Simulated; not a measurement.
**A Fermi-surface study of a single layer of VBrO (space group of the slab cell Pmmn)**

Input

```yaml
crystal:
  lattice:
    - [3.38, 0.0, 0.0]
    - [0.0, 3.775, 0.0]
    - [0.0, 0.0, 18.5268]
  atoms:
    - { symbol: V, position: [0.5, 0.5, 0.54729365], spin: 2.0 }
    - { symbol: V, position: [0.0, 0.0, 0.45270635], spin: 2.0 }
    - { symbol: Br, position: [0.0, 0.5, 0.6491569] }
    - { symbol: Br, position: [0.5, 0.0, 0.3508431] }
    - { symbol: O, position: [0.0, 0.5, 0.48317437] }
    - { symbol: O, position: [0.5, 0.0, 0.51682563] }
basis:
  ecutwfc: 420
kpoints:
  mp_grid: { grid: [20, 18, 1] }
hamiltonian:
  xc: pbe
scf:
  occupations: { method: gaussian, width: 0.05 }
output:
  forces: true
  eigenvalues: true
  eigenstates:
    nscf_kmesh: { grid: [44, 40, 1] }
    top_band: c6
    de_dk: true
    localisation: true
  populations: true
checkpoint:
  write: ck
  compress: false
  write_wavefunctions: false
  write_every: 100000
magnetization:
  spin_polarized: true
```

Command:

```sh
dft run input.yaml --threads 2 --pin off --max-ram 5120MiB --backend cpu --events-out ev --progress --plain --runs-dir out
```

Computed with DFT PBE, scalar-relativistic, plane waves, PAW; levels and slopes on a dense k mesh at the converged density. Collinear spin polarisation. k mesh for the levels: 44×40×1. The geometry was not relaxed.

## 1. The sheets

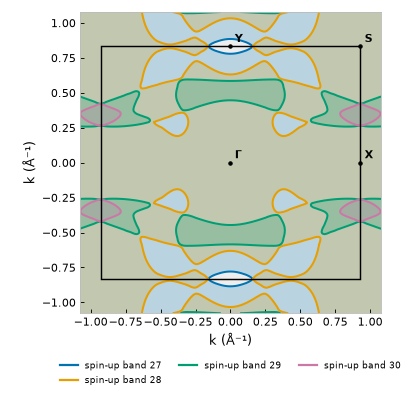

Fermi surface of this layer. Contours mark where each band crosses the level; filled states are shaded.

**What does each sheet look like, and where are the electron and hole pockets?**

Four bands cross the Fermi level.

Spin-up band 27: one hole pocket centred at Y (0.78 % of the zone), only 20 meV deep.
Spin-up band 28: one hole closed contour centred at Y (14 % of the zone) and four hole closed contours away from the named points and lines (each 0.83 % of the zone), only 30 meV deep.
Spin-up band 29: two electron pockets on the Y–Γ line (each 4.4 % of the zone) and two electron pockets on the X–S line (each 3.7 % of the zone).
Spin-up band 30: two electron closed contours on the X–S line (each 1.0 % of the zone).
The shape of the surface of spin-up band 27 changes its kind within 0.03 eV of this level, so small parts may appear, vanish, join or separate.

**How large is the density of states at the Fermi level?**

The density of states at the Fermi level is 10 states/eV per primitive cell.

## 2. Shifting the Fermi level

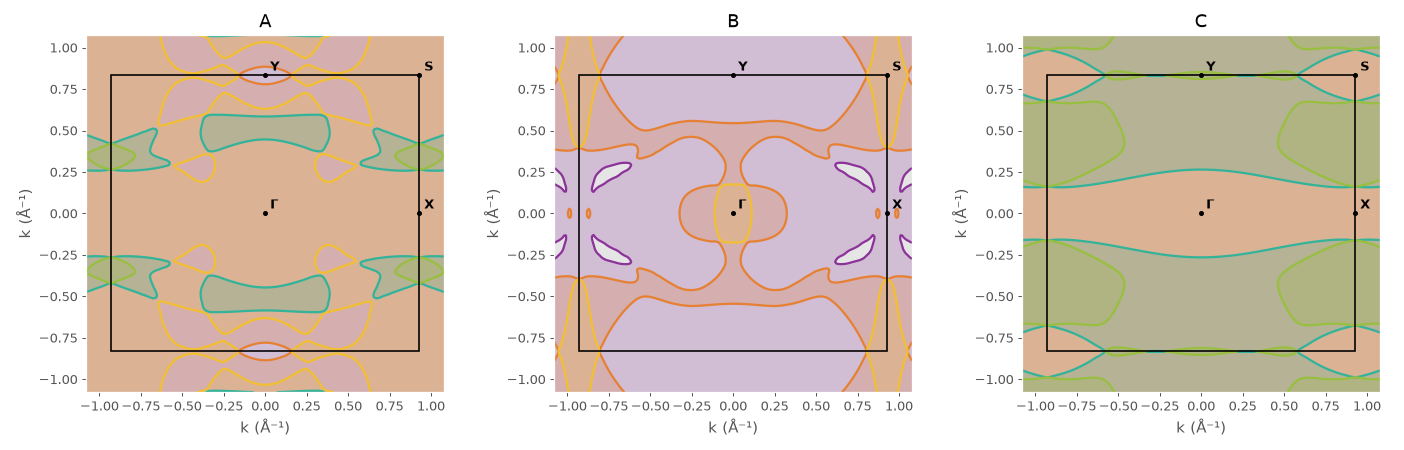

Constant-energy contours of this layer at the Fermi level, 0.25 eV below it and 0.25 eV above it, in shuffled order (rigid bands, one colour a band; states under the level are shaded).

**Which panel is which?**

B lies 0.25 eV below, A is the Fermi surface and C lies 0.25 eV above: electron regions grow and hole regions shrink with energy.

## 3. Cuts and bands

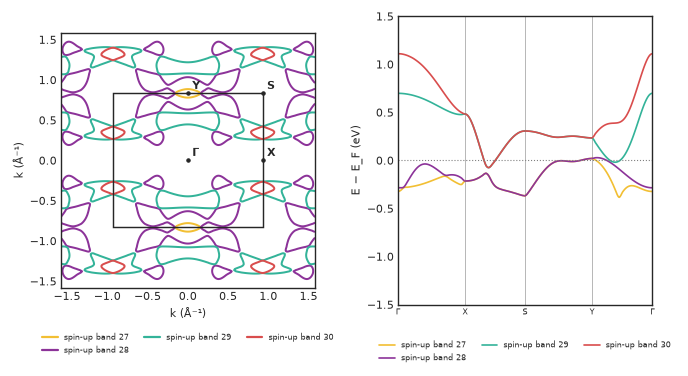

This layer: cut through the Fermi surface in the plane of the sheet, and the bands that cross the Fermi level.

**For each band, read its level at the labelled points (eV from the Fermi level).**

```
           band      Γ      X      Y      S
spin-up band 27  −0.32  −0.21  +0.02  −0.37
spin-up band 28  −0.28  −0.21  +0.02  −0.37
spin-up band 29  +0.70  +0.48  +0.23  +0.31
spin-up band 30  +1.11  +0.48  +0.23  +0.31
```

Negative values are filled states.

No Hubbard term was used, so a compound that is really a magnetic or Mott insulator can come out metallic. The run ends with a net moment of 4.0 μB a cell, the order reached from its starting moments, not necessarily the lowest. Spin-orbit coupling is left out; with Br it can split, shift or remove sheets. A band edge lies within 0.03 eV of the Fermi level, so pockets and density of states there aren't settled. Necks and pockets thinner than about two mesh steps aren't resolved, so separate pockets may in truth be joined.

The run (self-consistency and the dense mesh) took 5.9 min on 2 threads of Intel(R) Xeon(R) Platinum 8259CL CPU @ 2.50GHz (Skylake/Cascade Lake) (shared host), peak memory 3 GiB.
